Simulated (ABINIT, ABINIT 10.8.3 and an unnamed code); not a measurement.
# Do two plane-wave codes agree on B2O3 (Cmc2_1)?

At matched settings, how closely do two programs agree for B2O3 (Cmc2_1)?

Method: LDA and many-body steps on it, plane waves, in ABINIT 10.8.3 and the unnamed code.

### Step 1. Set-up

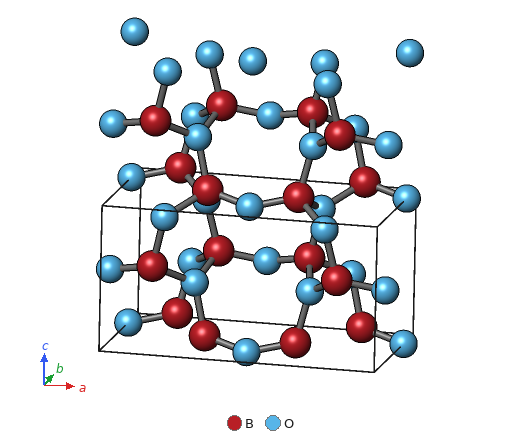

The starting structure, seen slightly off an axis (boron red, oxygen blue). 1×1×2 cells are drawn. This picture shows the conventional cell, with its axes. Bonds to atoms that aren't drawn are left out. Some periodic images of atoms are drawn too.

As a file:

```cif
data_structure
_symmetry_space_group_name_H-M 'Cmc2_1'
_symmetry_Int_Tables_number 36
_cell_length_a 7.8173
_cell_length_b 4.6184
_cell_length_c 4.1334
_cell_angle_alpha 90.000
_cell_angle_beta 90.000
_cell_angle_gamma 90.000
_cell_volume 149.23
loop_
_atom_site_label
_atom_site_type_symbol
_atom_site_symmetry_multiplicity
_atom_site_Wyckoff_symbol
_atom_site_fract_x
_atom_site_fract_y
_atom_site_fract_z
_atom_site_occupancy
B1 B 8 b 0.16500 0.15944 0.56779 1
O1 O 4 a 0.50000 0.74512 0.50019 1
O2 O 8 b 0.79082 0.86970 0.41841 1
```

The cell and positions are those that the Materials Project relaxed with its own functionals (PBE, PBE+U or r2SCAN), kept fixed.

### Step 2. Empty states on the mesh, 3×3×2 mesh, 159 bands

This step: ABINIT 10.8.3; DFT, LDA, plane waves, norm-conserving pseudopotentials.

The sums over transitions need many empty states on a uniform mesh; this step solves for them.

The input, run.abi:

```
acell 3*1.0 Angstrom
rprim 
  3.908652957500 -2.309224812200 0.000000000000
  3.908652957500 2.309224812200 0.000000000000
  0.000000000000 0.000000000000 4.133428500000
ntypat 2
znucl 5 8
natom 10
typat 1 1 1 1 2 2 2 2 2 2
xred 
  0.324448730000 0.005559930000 0.432205470000
  0.675551270000 0.994440070000 0.932205470000
  0.005559930000 0.324448730000 0.932205470000
  0.994440070000 0.675551270000 0.432205470000
  0.245118930000 0.754881070000 0.499814370000
  0.754881070000 0.245118930000 0.999814370000
  0.660523020000 0.921122190000 0.581586350000
  0.339476980000 0.078877810000 0.081586350000
  0.921122190000 0.660523020000 0.081586350000
  0.078877810000 0.339476980000 0.581586350000
pp_dirpath "pseudos"
pseudos "B.upf, O.upf"
ecut 36
ngkpt 3 3 2
nshiftk 1
shiftk 0 0 0
kptopt 1
chksymbreak 0
iscf -2
irdden 1
istwfk *1
nband 159
nbdbuf 14
tolwfr 1e-09
nstep 60
prtvol 0
indata_prefix "in"
outdata_prefix "out"
tmpdata_prefix "tmp"
```

Started as:

```bash
$ OMP_NUM_THREADS=1 mpirun -n 4 abinit run.abi > log
```

Numbers of over 12 decimals in the logs are rounded to 6 here.

The log of the run:

```text
.Version 10.8.3 of ABINIT. v10.8.2 released Aug 2026.

 Symmetries : space group Cm c 2_1 (# 36); Bravais oC (1-face-center ortho.)
[... echo of the input left out ...]
== DATASET  1 ==================================================================
-   mpi_nproc: 4, omp_nthreads: 1 (-1 if OMP is not activated)

--- !DatasetInfo
iteration_state: {dtset: 1, }
dimensions: {natom: 10, nkpt: 8, mband: 159, nsppol: 1, nspinor: 1, nspden: 1, mpw: 5220, }
cutoff_energies: {ecut:  36.0, pawecutdg:  -1.0, }
[...]
2.59338    2.59877    2.61276    2.64114    2.66971    2.68570    2.70913    2.71653
   2.73080    2.73265    2.75720    2.80515    2.83609    2.83799    2.83945    2.84624
   2.85639    2.87891    2.93108    2.93142    2.93397    2.94092    2.96801
 prteigrs : prtvol=0 or 1, do not print more k-points.

== END DATASET(S) ==============================================================
================================================================================

 -outvars: echo values of variables after computation  --------
            nband         159
             nkpt           8
          spgroup          36
 [... the other variables as echoed above ...]

 Calculation completed.
```

Wall time 66 s (4 MPI ranks of Intel Xeon 6975P-C (Granite Rapids), shared host); peak memory 0.47 GiB; 4.4 min of CPU time.

This step gave:

```yaml
gap: 8.480 eV
k_of_the_valence_top: 0, 0, 0.5
k_of_the_conduction_bottom: 0, 0, 0
least_direct_gap: 8.726 eV
k_points_computed: 8
lowest_point_of_the_top_converged_band_above_the_valence_top: 71.4797 eV
```

On this mesh the gap is 8.480 eV.

The density comes from a self-consistent run that is not shown.

### Step 3. Screening, 3×3×2 mesh, 73 bands, screening to 114.3 eV

The RPA dielectric matrix is built and inverted for each q.

This step: RPA screening on LDA, plane waves, norm-conserving pseudopotentials.

Changes to run.abi since step 2:

```diff
@@ -28,10 +28,11 @@
 chksymbreak 0
-iscf -2
-irdden 1
 istwfk *1
-nband 159
-nbdbuf 14
-tolwfr 1e-09
-nstep 60
-prtvol 0
+occopt 1
+irdwfk 1
+optdriver 3
+nband 73
+ecuteps 4.2
+inclvkb 2
+awtr 1
+symchi 1
 indata_prefix "in"
```

The log of the run:

```text
.Version 10.8.3 of ABINIT. v10.8.2 released Aug 2026.

 Symmetries : space group Cm c 2_1 (# 36); Bravais oC (1-face-center ortho.)
[... echo of the input left out ...]
== DATASET  1 ==================================================================
-   mpi_nproc: 4, omp_nthreads: 1 (-1 if OMP is not activated)

--- !DatasetInfo
iteration_state: {dtset: 1, }
dimensions: {natom: 10, nkpt: 8, mband: 73, nsppol: 1, nspinor: 1, nspden: 1, mpw: 5220, }
cutoff_energies: {ecut:  36.0, pawecutdg:  -1.0, }
electrons: {nelect:   4.80000000E+01, charge:   0.00000000E+00, occopt:   1.00000000E+00, tsmear:   1.00000000E-02, }

 SCREENING: Calculation of the susceptibility and dielectric matrices

 Based on a program developped by R.W. Godby, V. Olevano, G. Onida, and L. Reining.
 Incorporated in ABINIT by V. Olevano, G.-M. Rignanese, and M. Torrent.
.Using double precision arithmetic ; gwpc =  8

[... cell and pseudopotentials left out ...]
--------------------------------------------------------------------------------

 ==== K-mesh for the wavefunctions ====
 Number of points in the irreducible wedge :     8
[... list of points left out ...]
 Together with  4 symmetry operations and time-reversal symmetry
 yields    18 points in the full Brillouin Zone.

 ==== Q-mesh for the screening function ====
 Number of points in the irreducible wedge :     8
[... list of points left out ...]
 Together with  4 symmetry operations and time-reversal symmetry
 yields    18 points in the full Brillouin Zone.

 setmesh: FFT mesh size selected  =    32x   32x   30
          total number of points  =        30720

 vcoul_init : cutoff-mode = AUXILIARY_FUNCTION
 q-points for optical limit:   1
     1)      0.000010    0.000020    0.000030

- screening: taking advantage of time-reversal symmetry
- Maximum band index for partially occupied states nbvw = 24
- Remaining bands to be divided among processors   nbcw = 49
- Number of bands treated by each node ~12

 Number of electrons calculated from density =   48.0000; Expected =   48.0000
 average of density, n =  0.095326
 r_s =    1.3580
 omega_plasma =   29.7825 [eV]

 calculating chi0 at frequencies [eV] :
  1    0.000000E+00    0.000000E+00
  2    0.000000E+00    2.978249E+01

--------------------------------------------------------------------------------
  q-point number  1        q = ( 0.000000, 0.000000, 0.000000) [r.l.u.]
--------------------------------------------------------------------------------
[... chi0 elements left out ...]
 For q-point:  0.000010 0.000020 0.000030
  dielectric constant =   2.9176
  dielectric constant without local fields =   3.0609

  Average fulfillment of the sum rule on Im[epsilon] for q-point    1 :     37.73  [%]
[... wings left out ...]
  q-point number  2        q = ( 0.333333, 0.000000, 0.000000) [r.l.u.]
--------------------------------------------------------------------------------
[... chi0 elements left out ...]
  Average fulfillment of the sum rule on Im[epsilon] for q-point    2 :     50.91  [%]

 [... 6 further q-points ...]
```

Wall time 43 s (4 MPI ranks); peak memory 1.1 GiB.

This step gave:

```
ε∞ with local fields, on this mesh, along the program's q direction : 2.918
the same without local fields                                       : 3.061
plasma frequency                                                    : 29.78 eV
plane waves in the screening matrix                                 : 201
```

Local fields lower ε∞ by 5 %. On a Γ-centred mesh this coarse the value itself is usually too large, while a short band sum pulls it down.

### Step 4. ABINIT, norm-conserving, Godby-Needs plasmon pole

The self-energy is evaluated for the states that the input lists, and the levels follow from it, in one-shot runs by the linearised quasiparticle equation.

This step: G0W0 on LDA, plane waves, norm-conserving pseudopotentials.

Changes to run.abi since step 3:

```diff
@@ -31,8 +31,17 @@
 irdwfk 1
-optdriver 3
+optdriver 4
 nband 73
+gwcalctyp 0
+ecutsigx 36
+symsigma 1
+nkptgw 2
+kptgw 
+  0.0000000000 0.0000000000 0.5000000000
+  0.0000000000 0.0000000000 0.0000000000
+bdgw 
+  23 26
+  23 26
 ecuteps 4.2
-inclvkb 2
-awtr 1
-symchi 1
+irdscr 1
+ppmodel 1
 indata_prefix "in"
```

The log of the run:

```text
.Version 10.8.3 of ABINIT. v10.8.2 released Aug 2026.

 Symmetries : space group Cm c 2_1 (# 36); Bravais oC (1-face-center ortho.)
[... echo of the input left out ...]
== DATASET  1 ==================================================================
-   mpi_nproc: 4, omp_nthreads: 1 (-1 if OMP is not activated)

--- !DatasetInfo
iteration_state: {dtset: 1, }
dimensions: {natom: 10, nkpt: 8, mband: 73, nsppol: 1, nspinor: 1, nspden: 1, mpw: 5220, }
cutoff_energies: {ecut:  36.0, pawecutdg:  -1.0, }
electrons: {nelect:   4.80000000E+01, charge:   0.00000000E+00, occopt:   1.00000000E+00, tsmear:   1.00000000E-02, }

 SIGMA: Calculation of the GW corrections

 Based on a program developped by R.W. Godby, V. Olevano, G. Onida, and L. Reining.
 Incorporated in ABINIT by V. Olevano, G.-M. Rignanese, and M. Torrent.
.Using double precision arithmetic ; gwpc =  8

[... cell and pseudopotentials left out ...]
--------------------------------------------------------------------------------

 ==== K-mesh for the wavefunctions ====
 Number of points in the irreducible wedge :     8
[... list of points left out ...]
 Together with  4 symmetry operations and time-reversal symmetry
 yields    18 points in the full Brillouin Zone.

 ==== Q-mesh for screening function ====
 Number of points in the irreducible wedge :     8
[... list of points left out ...]
 Together with  4 symmetry operations and time-reversal symmetry
 yields    18 points in the full Brillouin Zone.

 vcoul_init : cutoff-mode = AUXILIARY_FUNCTION
 q-points for optical limit:   1
     1)      0.000010    0.000020    0.000030
 setmesh: FFT mesh size selected  =    54x   54x   48
          total number of points  =       139968

 Number of electrons calculated from density =   48.0000; Expected =   48.0000
 average of density, n =  0.095326
 r_s =    1.3580
 omega_plasma =   29.7825 [eV]

 === KS Band Gaps ===
  >>>> For spin  1
   Minimum direct gap =   8.7260 [eV], located at k-point      :   0.0000  0.0000  0.0000
   Fundamental gap    =   8.4803 [eV], Top of valence bands at :   0.0000  0.0000  0.5000
                                       Bottom of conduction at :   0.0000  0.0000  0.0000
 SIGMA fundamental parameters:
 PLASMON POLE MODEL  1
 number of plane-waves for SigmaX                 5217
 number of plane-waves for SigmaC and W            201
 number of plane-waves for wavefunctions          5217
 number of bands                                    73
 number of independent spin polarizations            1
 number of spinorial components                      1
 number of k-points in IBZ                           8
 number of q-points in IBZ                           8
 number of symmetry operations                       4
 number of k-points in BZ                           18
 number of q-points in BZ                           18
 number of frequencies for dSigma/dE                 9
 frequency step for dSigma/dE [eV]                0.25
 number of omega for Sigma on real axis              0
 max omega for Sigma on real axis  [eV]           0.00
 zcut for avoiding poles [eV]                     0.10

 EPSILON^-1 parameters (SCR file):
 dimension of the eps^-1 matrix on file            201
 dimension of the eps^-1 matrix used               201
 number of plane-waves for wavefunctions          5217
 number of bands                                    73
 number of q-points in IBZ                           8
 number of frequencies                               2
 number of real frequencies                          1
 number of imag frequencies                          1

 matrix elements of self-energy operator (all in [eV])

 Perturbative Calculation

--- !SelfEnergy_ee
iteration_state: {dtset: 1, }
kpoint     : [   0.000,    0.000,    0.500, ]
spin       : 1
KS_gap     :    8.902
QP_gap     :   12.299
Delta_QP_KS:    3.396
data: !SigmaeeData |
     Band     E0 <VxcDFT>   SigX SigC(E0)      Z dSigC/dE  Sig(E)    E-E0       E
       23   2.829 -20.333 -26.297   4.862   0.826  -0.210 -21.244  -0.910   1.919
       24   2.829 -20.333 -26.297   4.862   0.826  -0.210 -21.244  -0.910   1.919
       25  11.732 -14.103  -7.502  -3.717   0.862  -0.160 -11.618   2.486  14.217
       26  11.732 -14.103  -7.502  -3.717   0.862  -0.160 -11.618   2.486  14.217

--- !SelfEnergy_ee
iteration_state: {dtset: 1, }
kpoint     : [   0.000,    0.000,    0.000, ]
spin       : 1
KS_gap     :    8.726
QP_gap     :   11.530
Delta_QP_KS:    2.804
data: !SigmaeeData |
     Band     E0 <VxcDFT>   SigX SigC(E0)      Z dSigC/dE  Sig(E)    E-E0       E
       23   2.556 -19.749 -25.747   4.803   0.827  -0.209 -20.738  -0.989   1.567
       24   2.584 -20.087 -25.786   4.624   0.827  -0.209 -20.976  -0.889   1.694
       25  11.310 -12.945  -7.364  -3.381   0.870  -0.149 -11.031   1.915  13.224
       26  11.836 -13.185  -6.755  -3.448   0.866  -0.154 -10.601   2.583  14.419

== END DATASET(S) ==============================================================
================================================================================

 -outvars: echo values of variables after computation  --------
           etotal      0.0000000000E+00
            nband          73
             nkpt           8
          spgroup          36
 [... the other variables as echoed above ...]

 Calculation completed.
```

It took 5.8 s on 4 MPI ranks; peak memory 1 GiB; 22 s of CPU time.

This step gave:

| Item | Value |
| --- | --- |
| G0W0 gap on the points computed | 11.30 eV |
| starting gap on the mesh | 8.480 eV |
| k of the valence top | 0, 0, 0.5 |
| k of the conduction bottom | 0, 0, 0 |
| Z at the valence top | 0.826 |
| Z at the conduction bottom | 0.87 |
| least direct G0W0 gap on the computed points | 11.53 eV |

The gap on the mesh goes from 8.48 eV to 11.30 eV, a correction of +2.82 eV.

### Step 5. Screening, 3×3×2 mesh, 73 bands, screening to 114.3 eV

This step: RPA screening on LDA, plane waves, norm-conserving pseudopotentials.

Changes to run.abi since step 4:

```diff
@@ -31,17 +31,14 @@
 irdwfk 1
-optdriver 4
+optdriver 3
 nband 73
-gwcalctyp 0
-ecutsigx 36
-symsigma 1
-nkptgw 2
-kptgw 
-  0.0000000000 0.0000000000 0.5000000000
-  0.0000000000 0.0000000000 0.0000000000
-bdgw 
-  23 26
-  23 26
 ecuteps 4.2
-irdscr 1
-ppmodel 1
+inclvkb 2
+awtr 1
+symchi 1
+gwcalctyp 2
+nfreqre 16
+freqremax 40 eV
+nfreqim 8
+spmeth 1
+nomegasf 120
 indata_prefix "in"
```

The log of the run:

```text
.Version 10.8.3 of ABINIT. v10.8.2 released Aug 2026.

 Symmetries : space group Cm c 2_1 (# 36); Bravais oC (1-face-center ortho.)
[... echo of the input left out ...]
== DATASET  1 ==================================================================
-   mpi_nproc: 4, omp_nthreads: 1 (-1 if OMP is not activated)

--- !DatasetInfo
iteration_state: {dtset: 1, }
dimensions: {natom: 10, nkpt: 8, mband: 73, nsppol: 1, nspinor: 1, nspden: 1, mpw: 5220, }
cutoff_energies: {ecut:  36.0, pawecutdg:  -1.0, }
electrons: {nelect:   4.80000000E+01, charge:   0.00000000E+00, occopt:   1.00000000E+00, tsmear:   1.00000000E-02, }

 SCREENING: Calculation of the susceptibility and dielectric matrices

 Based on a program developped by R.W. Godby, V. Olevano, G. Onida, and L. Reining.
 Incorporated in ABINIT by V. Olevano, G.-M. Rignanese, and M. Torrent.
.Using double precision arithmetic ; gwpc =  8

[... cell and pseudopotentials left out ...]
--------------------------------------------------------------------------------

 ==== K-mesh for the wavefunctions ====
 Number of points in the irreducible wedge :     8
[... list of points left out ...]
 Together with  4 symmetry operations and time-reversal symmetry
 yields    18 points in the full Brillouin Zone.

 ==== Q-mesh for the screening function ====
 Number of points in the irreducible wedge :     8
[... list of points left out ...]
 Together with  4 symmetry operations and time-reversal symmetry
 yields    18 points in the full Brillouin Zone.

 setmesh: FFT mesh size selected  =    32x   32x   30
          total number of points  =        30720

 vcoul_init : cutoff-mode = AUXILIARY_FUNCTION
 q-points for optical limit:   1
     1)      0.000010    0.000020    0.000030

- screening: taking advantage of time-reversal symmetry
- Maximum band index for partially occupied states nbvw = 24
- Remaining bands to be divided among processors   nbcw = 49
- Number of bands treated by each node ~12

 Number of electrons calculated from density =   48.0000; Expected =   48.0000
 average of density, n =  0.095326
 r_s =    1.3580
 omega_plasma =   29.7825 [eV]

 calculating chi0 at frequencies [eV] :
  1    0.000000E+00    0.000000E+00
  2    2.666667E+00    0.000000E+00
  3    5.333333E+00    0.000000E+00
[...]
23    0.000000E+00    7.585083E+01
 24    0.000000E+00    1.067988E+02

--------------------------------------------------------------------------------
  q-point number  1        q = ( 0.000000, 0.000000, 0.000000) [r.l.u.]
--------------------------------------------------------------------------------
[... chi0 elements left out ...]
  [... further frequencies ...]

 No. of calculated frequencies >  15, stop printing
 For q-point:  0.000010 0.000020 0.000030
  dielectric constant =   2.9186
  dielectric constant without local fields =   3.0620

  Average fulfillment of the sum rule on Im[epsilon] for q-point    1 :     37.73  [%]
[... wings left out ...]
  q-point number  2        q = ( 0.333333, 0.000000, 0.000000) [r.l.u.]
--------------------------------------------------------------------------------
[... chi0 elements left out ...]
  [... further frequencies ...]

 No. of calculated frequencies >  15, stop printing
  Average fulfillment of the sum rule on Im[epsilon] for q-point    2 :     50.92  [%]

 [... 6 further q-points ...]
```

Run time: 58 s. Hardware: 4 MPI ranks; peak memory 1.3 GiB; 3.8 min of CPU time.

Numbers from this step:

| Quantity | Value |
| --- | --- |
| ε∞ with local fields, on this mesh, along the program's q direction | 2.919 |
| the same without local fields | 3.062 |
| plasma frequency | 29.78 eV |
| plane waves in the screening matrix | 201 |

(Part 1 of 3 ends here.)

[Paths, hosts, dates, memory and timing lines, banners, echoed tables and standing remarks are left out of the program output.]

[Logs are printed without paths, hosts, clocks, repeated set-up lines and the standing remarks that a program may print on its own settings, such as how far it seeks lower states.]

[Runs of the session that timed out or met a known fault of the program may be left out.]

[Hosts, paths, dates, database ids (printed as entryN), source tags and the programs' standing remarks are cut or masked in the printed files.]

[G0W0 gaps are taken among the corrected bands and points alone; a level outside them can change the order at an edge.]

[Where the unnamed code stands beside ABINIT at settings called matched, ABINIT's density can come from a denser mesh and the files from another edition; pairs whose starting gaps differed by over 0.03 eV were left out, so agreement reads better than it is.]
